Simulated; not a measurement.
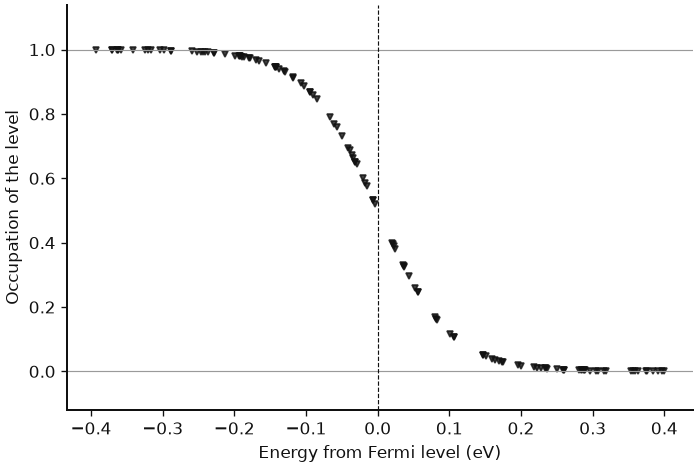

Occupations of the one-electron levels of the k mesh against their energy, from a run on Ru, space group P6_3/mmc, 2 atoms in the cell, with the program.

Question: Name the smearing function and its width.

Answer: Fermi-Dirac smearing with a width of 0.05 eV. The occupations stay between 0 and 1 and have long exponential tails; the slope at the Fermi level is 1/(4 × width).

Cost: the run behind this (2 atoms in its input) took 2.4 min (wall time) on one thread of Arm Neoverse N1. The host was shared, so the time is rough. The program was a development build.
